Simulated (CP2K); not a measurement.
# CH4S (methanethiol): HF/3-21G

Aim: the vertical ionisation energy of CH4S (methanethiol) at HF/3-21G, from 2 runs. 

The calculation is run with CP2K 2026.2.

4 further runs of the same task are left out: 1 that didn't finish, 3 set aside as unsound or not needed.

**Experimental background.**

NIST CCCBDB quotes, for the gas: vertical ionisation energy 9.44 eV; dipole moment 1.52 D.

The runs below are set against these values where they give the same quantity.

## (1) Starting point

The species is CH4S (6 atoms), meant as a singlet with charge 0. SMILES: `CS`. Geometry: relaxed at PBE0-D4/def2-TZVP.

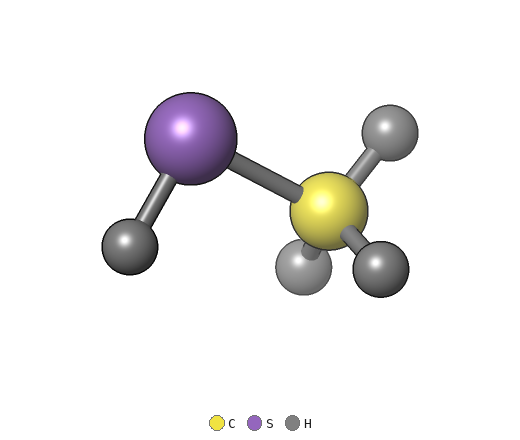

Viewed from a chosen angle; carbon yellow, sulfur purple, hydrogen grey.

## (2) The energy at HF/3-21G

Contents of molecule.inp:

```
&GLOBAL
    PROJECT molecule
    RUN_TYPE ENERGY
    PRINT_LEVEL MEDIUM
&END GLOBAL
&FORCE_EVAL
    METHOD Quickstep
    &DFT
        BASIS_SET_FILE_NAME ./3_21g.basis
        POTENTIAL_FILE_NAME POTENTIAL
        &QS
            METHOD GAPW
            EPS_DEFAULT 1.0E-10
        &END QS
        &MGRID
            CUTOFF 280
            REL_CUTOFF 50
            NGRIDS 4
        &END MGRID
        &POISSON
            PERIODIC NONE
            POISSON_SOLVER MULTIPOLE
        &END POISSON
        &SCF
            SCF_GUESS ATOMIC
            EPS_SCF 1.0E-06
            MAX_SCF 30
            &OT
                MINIMIZER CG
                PRECONDITIONER FULL_ALL
            &END OT
            &OUTER_SCF
                EPS_SCF 1.0E-06
                MAX_SCF 10
            &END OUTER_SCF
        &END SCF
        &XC
            &XC_FUNCTIONAL NONE
            &END XC_FUNCTIONAL
            &HF
                FRACTION 1
                &SCREENING
                    EPS_SCHWARZ 1.0E-10
                &END SCREENING
                &MEMORY
                    MAX_MEMORY 1050
                &END MEMORY
            &END HF
        &END XC
        &PRINT
            &MOMENTS
                PERIODIC F
                REFERENCE COM
                MAX_MOMENT 1
            &END MOMENTS
            &MO_CUBES
                NLUMO 5
                NHOMO -1
                WRITE_CUBE F
            &END MO_CUBES
            &LOWDIN ON
            &END LOWDIN
            &HIRSHFELD OFF
            &END HIRSHFELD
        &END PRINT
    &END DFT
    &SUBSYS
        &CELL
            ABC 8.7 9.7 9.4
            PERIODIC NONE
        &END CELL
        &COORD
            C     -0.144730    -0.282510    -0.375110
            S      0.565000     0.041950     1.253720
            H     -1.183620     0.040360    -0.430010
            H     -0.109440    -1.363350    -0.511920
            H      0.439040     0.186520    -1.166170
            H      0.433740     1.377050     1.229490
        &END COORD
        &TOPOLOGY
            &CENTER_COORDINATES
            &END CENTER_COORDINATES
        &END TOPOLOGY
        &KIND C
            BASIS_SET 3-21G
            POTENTIAL ALL
            LEBEDEV_GRID 194
            RADIAL_GRID 100
        &END KIND
        &KIND S
            BASIS_SET 3-21G
            POTENTIAL ALL
            LEBEDEV_GRID 194
            RADIAL_GRID 100
        &END KIND
        &KIND H
            BASIS_SET 3-21G
            POTENTIAL ALL
            LEBEDEV_GRID 194
            RADIAL_GRID 100
        &END KIND
    &END SUBSYS
&END FORCE_EVAL
```

Command:

```bash
$ OMP_NUM_THREADS=1 cp2k.psmp -i molecule.inp -o molecule.out
```

Standard output:

```text
CP2K| version string:                                       CP2K version 2026.2
[...]
 GLOBAL| Method name                                                        CP2K
[...]
 GLOBAL| Run type                                                         ENERGY
[...]
 DFT| Spin restricted Kohn-Sham (RKS) calculation                            RKS
 DFT| Multiplicity                                                             1
[...]
 DFT| Charge                                                                   0
[...]
 QS| Method:                                                                GAPW
[...]
 QS| Density cutoff [a.u.]:                                                140.0
[...]
 QS| Relative density cutoff [a.u.]:                                        25.0
[...]
                             - Atoms:                                          6
[...]
                             - Spherical basis functions:                     30
[...]
 Number of electrons:                                                         26
[...]
     1 OT CG       0.15E+00    0.4     0.67647860      -422.3601559719 -4.22E+02
[...]
     3 OT CG       0.15E+00    0.2     0.00000077      -435.5242405355 -6.54E-12
  *** SCF run converged in     3 steps ***
[...]
  Overlap energy of the core charge distribution:               0.00000299284255
  Self energy of the core charge distribution:               -206.69813458336881
  Core Hamiltonian energy:                                   -231.54467451936253
  Hartree energy:                                              61.57182871632096
  Exchange-correlation energy:                                  0.00000000000000
  Hartree-Fock Exchange energy:                               -31.56210455639485
[...]
                     Mulliken Population Analysis
 #  Atom  Element  Kind  Atomic population                           Net charge
       1     C        1          6.890718                             -0.890718
       2     S        2         15.920796                              0.079204
       3     H        3          0.754839                              0.245161
       4     H        3          0.745945                              0.254055
       5     H        3          0.756118                              0.243882
       6     H        3          0.931584                              0.068416
 # Total charge                             26.000000                  0.000000
[...]
  Dipole moment [Debye]
    X= -0.8266570E+00 Y=  0.8034696E+00 Z= -0.1644659E+01  Total=      2.0084392
[...]
 HOMO - LUMO gap [eV] :   15.115966
 ENERGY| Total FORCE_EVAL ( QS ) energy [hartree]           -435.524240535519027
[...]
```

Wall time 9.6 s (1 thread of Arm Neoverse V2, shared host); peak memory 0.43 GiB.

## (3) The doublet cation

Contents of run.inp:

```
&GLOBAL
  PROJECT run
  RUN_TYPE ENERGY
  PRINT_LEVEL MEDIUM
&END GLOBAL
&FORCE_EVAL
  METHOD QS
  &DFT
    BASIS_SET_FILE_NAME ./3_21g.basis
    POTENTIAL_FILE_NAME POTENTIAL
    CHARGE 1
    MULTIPLICITY 2
    LSD T
    &QS
      METHOD GAPW
      EPS_DEFAULT 1.0E-10
    &END QS
    &MGRID
      CUTOFF 280
      REL_CUTOFF 50
      NGRIDS 4
    &END MGRID
    &POISSON
      PERIODIC NONE
      POISSON_SOLVER MULTIPOLE
    &END POISSON
    &SCF
      SCF_GUESS ATOMIC
      EPS_SCF 1.0E-06
      MAX_SCF 30
      &OT
        MINIMIZER DIIS
        PRECONDITIONER FULL_ALL
      &END OT
      &OUTER_SCF
        EPS_SCF 1.0E-06
        MAX_SCF 8
      &END OUTER_SCF
    &END SCF
    &XC
      &XC_FUNCTIONAL NONE
      &END XC_FUNCTIONAL
      &HF
        FRACTION 1
        &SCREENING
          EPS_SCHWARZ 1.0E-10
        &END SCREENING
        &MEMORY
          MAX_MEMORY 1050
        &END MEMORY
      &END HF
    &END XC
    &PRINT
      &MOMENTS
        PERIODIC F
        REFERENCE COM
        MAX_MOMENT 1
      &END MOMENTS
      &MO_CUBES
        NLUMO 3
        NHOMO -1
        WRITE_CUBE F
      &END MO_CUBES
      &LOWDIN ON
      &END LOWDIN
      &HIRSHFELD OFF
      &END HIRSHFELD
      &MO_MOLDEN ON
        NDIGITS 8
        NLUMO 3
      &END MO_MOLDEN
    &END PRINT
  &END DFT
  &SUBSYS
    &CELL
      ABC 8.7 9.7 9.4
      PERIODIC NONE
    &END CELL
    &COORD
      C      4.514580     4.560640     4.281115
      S      5.224310     4.885100     5.909945
      H      3.475690     4.883510     4.226215
      H      4.549870     3.479800     4.144305
      H      5.098350     5.029670     3.490055
      H      5.093050     6.220200     5.885715
    &END COORD
    &KIND C
      BASIS_SET 3-21G
      POTENTIAL ALL
      LEBEDEV_GRID 194
      RADIAL_GRID 100
    &END KIND
    &KIND S
      BASIS_SET 3-21G
      POTENTIAL ALL
      LEBEDEV_GRID 194
      RADIAL_GRID 100
    &END KIND
    &KIND H
      BASIS_SET 3-21G
      POTENTIAL ALL
      LEBEDEV_GRID 194
      RADIAL_GRID 100
    &END KIND
  &END SUBSYS
&END FORCE_EVAL
```

Command:

```bash
$ OMP_NUM_THREADS=1 cp2k.psmp -i run.inp -o run.out
```

Standard output:

```text
CP2K| version string:                                       CP2K version 2026.2
[...]
 GLOBAL| Method name                                                        CP2K
[...]
 GLOBAL| Run type                                                         ENERGY
[...]
 DFT| Spin unrestricted (spin-polarized) Kohn-Sham calculation               UKS
 DFT| Multiplicity                                                             2
[...]
 DFT| Charge                                                                   1
[...]
 QS| Method:                                                                GAPW
[...]
 QS| Density cutoff [a.u.]:                                                140.0
[...]
 QS| Relative density cutoff [a.u.]:                                        25.0
[...]
                             - Atoms:                                          6
[...]
                             - Spherical basis functions:                     30
[...]
 Number of electrons:                                                         13
[...]
     1 OT DIIS     0.15E+00    0.5     0.35354599      -419.7986351328 -4.20E+02
[...]
    15 OT DIIS     0.15E+00    0.2     0.00000080      -435.2046326736 -1.11E-09
  *** SCF run converged in    15 steps ***
[...]
  Overlap energy of the core charge distribution:               0.00000299284255
  Self energy of the core charge distribution:               -206.69813458336881
  Core Hamiltonian energy:                                   -231.83624120051917
  Hartree energy:                                              61.90390118245495
  Exchange-correlation energy:                                  0.00000000000000
  Hartree-Fock Exchange energy:                               -31.28056443799704
[...]
                     Mulliken Population Analysis
 #  Atom  Element  Kind  Atomic population (alpha,beta) Net charge  Spin moment
       1     C        1         3.438152     3.566827    -1.004979    -0.128675
       2     S        2         8.198956     7.060572     0.740472     1.138383
       3     H        3         0.339749     0.302634     0.357617     0.037115
       4     H        3         0.324464     0.319773     0.355763     0.004691
       5     H        3         0.339655     0.302484     0.357861     0.037171
       6     H        3         0.359025     0.447710     0.193265    -0.088684
 # Total charge and spin       13.000000    12.000000     1.000000     1.000000
[...]
  Dipole moment [Debye]
    X= -0.5540948E+00 Y=  0.1450577E+01 Z= -0.9215232E+00  Total=      1.8056574
[...]
 HOMO - LUMO gap [eV] :   12.453246
 ENERGY| Total FORCE_EVAL ( QS ) energy [hartree]           -435.204632673635842
[...]
```

Wall time 14 s (1 thread of Arm Neoverse V2, shared host); peak memory 0.45 GiB.

## (4) What came out

Level: HF/3-21G.

| quantity | value |
| --- | --- |
| singlet CH4S: total energy | -435.52424 Eh |
| singlet CH4S: dipole moment | 2.01 D |
| singlet CH4S: HOMO energy | -9.86 eV |
| singlet CH4S: LUMO energy | 5.26 eV |
| singlet CH4S: HOMO–LUMO gap | 15.12 eV |
| doublet cation: total energy | -435.20463 Eh |
| doublet cation: HOMO energy (highest over α and β) | -20.03 eV |
| doublet cation: LUMO energy (lowest over α and β) | -7.60 eV |
| doublet cation: ⟨S²⟩ | 0.758 |
| vertical ionisation energy (to the doublet cation) | 8.697 eV |

**Reading.** The vertical ionisation energy comes to 8.70 eV (201 kcal/mol). The negative HOMO energy of the first species, 9.86 eV, lies 1.16 eV above that difference. The measured vertical value is 9.44 eV (NIST CCCBDB): this level is 0.74 eV (8 %) too low. At HF/3-21G: Experiment gives 1.52 D for the dipole moment (NIST CCCBDB), so the computed value is 0.49 D (32 %) too high.
